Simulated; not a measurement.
**Single-point calculation, with input and output: LaAl₃Au**

System: LaAl₃Au (I4mm, 5 atoms in the cell).
Method: DFT PBE, scalar-relativistic, plane waves, PAW, no spin polarisation.

The structure derives from a Materials Project entry.

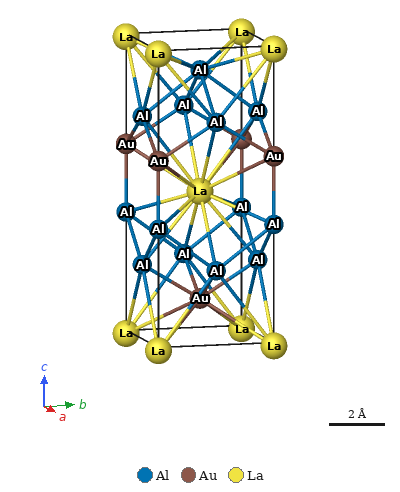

The input geometry (ball-and-stick view of the cell 2 times as large as that of the calculation, set on its symmetry axes, seen slightly off an axis). An atom can appear more than once, as a periodic image.

Key numbers

- outcome: converged
- space group (tolerance 0.01 Å): I4mm (107)
- electrons treated: 39
- free energy: −21015.2548 eV
- Fermi energy: 10.802 eV
- gap on the k-point mesh: none (metallic)
- pressure: 0.37 GPa
- largest force (length of the vector): 0.037 eV/Å
- hardware: 8 threads of Intel Xeon (Sapphire Rapids), 32 GiB of memory available, shared host
- wall time: 0.8 s (CPU time 5 s)
- peak memory: 0.51 GiB

Remarks

Spin–orbit coupling is left out, which matters for Au.

Input file
```yaml
crystal:
  lattice:
    - [-2.18869973, 2.18869973, 5.47911184]
    - [2.18869973, -2.18869973, 5.47911184]
    - [2.18869973, 2.18869973, -5.47911184]
  atoms:
    - { symbol: Al, position: [0.39834979, 0.39834979, 0.0] }
    - { symbol: Al, position: [0.25027262, 0.75027262, 0.5] }
    - { symbol: Al, position: [0.75027262, 0.25027262, 0.5] }
    - { symbol: Au, position: [0.62802207, 0.62802207, 0.0] }
    - { symbol: La, position: [0.9890819, 0.9890819, 0.0] }
basis:
  ecutwfc: 420
kpoints:
  mp_grid: { grid: [6, 6, 6] }
hamiltonian:
  xc: pbe
scf:
  occupations: { method: gaussian, width: 0.1 }
output:
  forces: true
  stress: true
  eigenvalues: true
```

Command:
```bash
dft run input.yaml --threads 8 --pin off --max-ram 14336MiB --backend cpu --events-out ev --progress --plain --runs-dir out
```

Output
```
basis.fft_grid_basis auto: the FFT boxes are laid along the combinations [[1, 0, 1], [0, 1, 1], [0, 0, 1]] of the cell's own vectors, 4.377, 4.377 and 6.293 Å long. The dense box has 30×30×45 points. Along the cell's own vectors, as sized, it would have 45×45×45, 2.25 times as many. Of the 8 symmetry operations that the crystal satisfies within crystal.symmetry.tolerance (time reversal apart; of a slab, those that keep its plane) the dense box along the cell's own vectors carries 8, and the one as laid loses 6 of those. basis.fft_grid_basis: typed keeps the cell's own vectors: state it where this run's energies or levels are differenced outside the engine with another run's, or held beside a run that keeps those vectors.
Engine: dft, x86_64-unknown-linux-gnu
Pseudopotentials: kind: paw
Pseudopotential: Al, paw, valence charge 3, recommended cutoff 420 eV (normal), Al.paw
Pseudopotential: Au, paw, valence charge 19, recommended cutoff 420 eV (normal), Au.paw
Pseudopotential: La, paw, valence charge 11, recommended cutoff 420 eV (normal), La.paw
Functional definition: PBE
  parameter kappa = 0.804
  parameter beta = 0.06672455060314922
  exchange = pbe_x(kappa = kappa, mu = beta*pi^2/3)
  correlation = pbe_c(beta = beta)
Crystal: 5 atoms, lattice volume = 104.989 Å³
Basis set: ecut = 420 eV, 2083 PW (Γ), FFT grids on a1+a3, a2+a3, a3, exchange–correlation on 60×60×90 points (8 copies of the dense FFT grid, shifted against one another)
Bands: 25, of which v1, the nominal top of the filled ones, is band 20 counted from 1 (19 counted from 0)
Symmetry: 8 space group operations
Space group: I4mm (ITA 107), of the structure as read, at distance tolerance 4.7e-5 Å
k-points: 30 of 216 (time reversal used)
Non-local potential: Al, projectors of the file, l = 0: 2, l = 1: 2, l = 2: 1
Non-local potential: Au, projectors of the file, l = 0: 3, l = 1: 2, l = 2: 2, l = 3: 1
Non-local potential: La, projectors of the file, l = 0: 3, l = 1: 2, l = 2: 2, l = 3: 3
PAW form: soft (Blöchl's): semilocal exchange-correlation on the pseudo side does not see the compensation charge
PAW one-centre angular grid: Al, 110 points (default); XC on 64 Gauss nodes
PAW one-centre angular grid: Au, 590 points (default); XC on 64 Gauss nodes
PAW one-centre angular grid: La, 590 points (default); XC on 64 Gauss nodes
Initial density: superposition of atomic densities (neutral atoms: chi_scale 0, normalization atom), corrected by the library's trained network
Initial wavefunctions: pseudopotential atomic-orbital guess
Functional: x = pbe(κ = 0.804, μ = 0.2195149727645171), c = pbe(β = 0.06672455060314922)
SCF iter   1: F=—  HF=-21015.256722 eV  |F-HF|=—  |Δ(HF+E_count)|=         —  Δρ=3.19e-3  dr2=2.22e-2  ethr=1.77e-3  ⟨swp⟩=6.2  Hψ=3284  notcnv=0
preconditioner: auto → Kerker (q_TF=auto, 2.313 Å⁻¹)  [metal: Δε(μ)=0.092 eV  Ē_g=8.376 eV  σ=0.100 eV  W_gap=0.40  n_scr=24 (ndim 8)  ℏωp=19.5 eV  f_vac=0.000  D(μ)=0.97/eV (n_scr^D=2)]
SCF iter   2: F=—  HF=-21015.256086 eV  |F-HF|=—  |Δ(HF+E_count)|=   6.36e-4  Δρ=1.72e-3  dr2=7.22e-3  ethr=5.69e-5  ⟨swp⟩=2.1  Hψ=1177  notcnv=0  defer=1
SCF iter   3: F=—  HF=-21015.254926 eV  |F-HF|=—  |Δ(HF+E_count)|=   1.16e-3  Δρ=5.50e-4  dr2=7.65e-4  ethr=1.85e-5  ⟨swp⟩=2.0  Hψ=874  notcnv=0  defer=1
SCF iter   4: F=—  HF=-21015.254781 eV  |F-HF|=—  |Δ(HF+E_count)|=   1.45e-4  Δρ=1.12e-4  dr2=1.00e-5  ethr=1.96e-6  ⟨swp⟩=2.2  Hψ=1052  notcnv=0  defer=1
SCF iter   5: F=—  HF=-21015.254793 eV  |F-HF|=—  |Δ(HF+E_count)|=   1.24e-5  Δρ=3.29e-5  dr2=1.32e-6  ethr=2.57e-8  ⟨swp⟩=2.3  Hψ=1208  notcnv=0  defer=1
SCF iter   6: F=-21015.254793 eV  HF=-21015.254793 eV  |F-HF|=1.75e-10  |Δ(HF+E_count)|=   1.11e-7  Δρ=7.44e-6  dr2=7.40e-8  ethr=2.56e-10  ⟨swp⟩=8.2  Hψ=4017  notcnv=0
SCF 1 converged in 6 iterations: F = -21015.254793 eV  dr2 = 7.40e-8
  greatest PAW one-centre occupation: 1.000 electrons in one spin orbital (limit 2), on the Au atom at site 3 (counted from 0), in its partial waves of l = 0
SCF converged after 6 iterations
Free energy (F): -21015.254793 eV
Harris-Foulkes:  -21015.254793 eV  (|F-HF|=1.75e-10)
Internal energy: -21015.249835 eV  (E = F + TS)
E sigma→0 (E₀):  -21015.252314 eV
Entropy (-TS):   -0.004958 eV (-0.992 meV/atom)
Fermi energy:    10.801581 eV
--- Per-component energies (eV) ---
  E_band       = -403.007949
  E_kinetic    = 863.038032
  E_local      = -3600.300964  (includes V_loc(G=0)·N_el)
  E_nonlocal   = 195.807719
  E_hartree    = 1541.312995
  E_xc         = -487.723940
  E_vxc        = -511.291430  (∫ρ·V_xc dr)
  E_paw        = -16522.835108  (= ΣΔE_a)
  E_vpaw       = -432.895847  (= ΣTr[D̂ρ^β])
  E_aug_tail   = 0.001417  (compensation charges beyond the density's cutoff)
  E_ewald      = -3004.549987
  E_smearing   = -0.004958  (= −TS)
  E_closure    = 0.000000  (closes the sum)
  Σ components = -21015.254793   (vs F -21015.254793, Δ=0.00e0)
--- Forces (eV/Å), atoms counted from 1 ---
  atom   1  Al    -0.00000000     0.00000000     0.00057205
  atom   2  Al    -0.00000000    -0.00000000     0.01475398
  atom   3  Al     0.00000000     0.00000000     0.01475398
  atom   4  Au     0.00000000    -0.00000000    -0.03674742
  atom   5  La     0.00000000     0.00000000     0.00665894
  max |Σ_I F_I| component: 8.47e-6 eV/Å
--- Stress (GPa, compression-positive) ---
        0.454674      -0.000000      -0.000000
       -0.000000       0.454674      -0.000000
       -0.000000      -0.000000       0.199733
  P = ⅓ Tr σ = 0.3697 GPa (3.697 kbar)
--- Band table (eV; the first three rows and the last of 30) ---
  k-point 0: bands = ["-95.8553", "-47.2894", "-47.2283", "-47.2283", "-21.8008", "-5.6289", "-5.4345", "-5.4345", "1.5702", "4.8093", "4.9194", "5.2473", "5.2473", "5.7373", "7.1003", "7.3259", "9.3210", "9.3210", "9.4443", "11.9555", "11.9555", "12.0871", "12.4656", "12.7618", "12.7618"]
  k-point 1: bands = ["-95.8553", "-47.2893", "-47.2284", "-47.2284", "-21.7952", "-5.6127", "-5.5010", "-5.4850", "2.0426", "4.7828", "4.9634", "5.1446", "5.2546", "5.6740", "6.8066", "7.6274", "8.0637", "9.6432", "10.1698", "10.3062", "12.0555", "12.5346", "12.6802", "12.7169", "12.7257"]
  k-point 2: bands = ["-95.8553", "-47.2893", "-47.2286", "-47.2286", "-21.7845", "-5.6049", "-5.5834", "-5.5817", "3.1492", "4.5548", "4.9703", "5.3439", "5.4762", "5.5054", "6.5226", "7.0961", "7.1825", "9.1446", "9.5905", "9.7720", "12.3324", "12.5843", "12.6489", "12.7757", "12.8558"]
  k-point 29: bands = ["-95.8553", "-47.2893", "-47.2283", "-47.2283", "-21.8004", "-5.6703", "-5.4357", "-5.4357", "2.4263", "4.0644", "4.7532", "5.1446", "5.2795", "5.2795", "5.7460", "9.4429", "9.4429", "9.5862", "11.1922", "11.5641", "11.8875", "11.8875", "12.4176", "12.5910", "12.6920"]
```

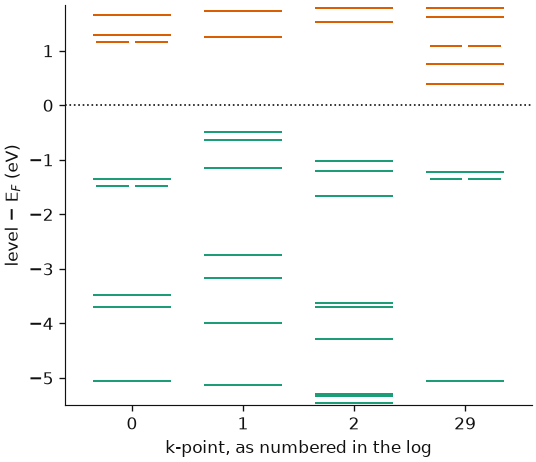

Kohn–Sham levels near the Fermi level (dotted) at the few k-points that the log prints; levels within 0.02 eV of each other stand side by side. The system is metallic on the full mesh.
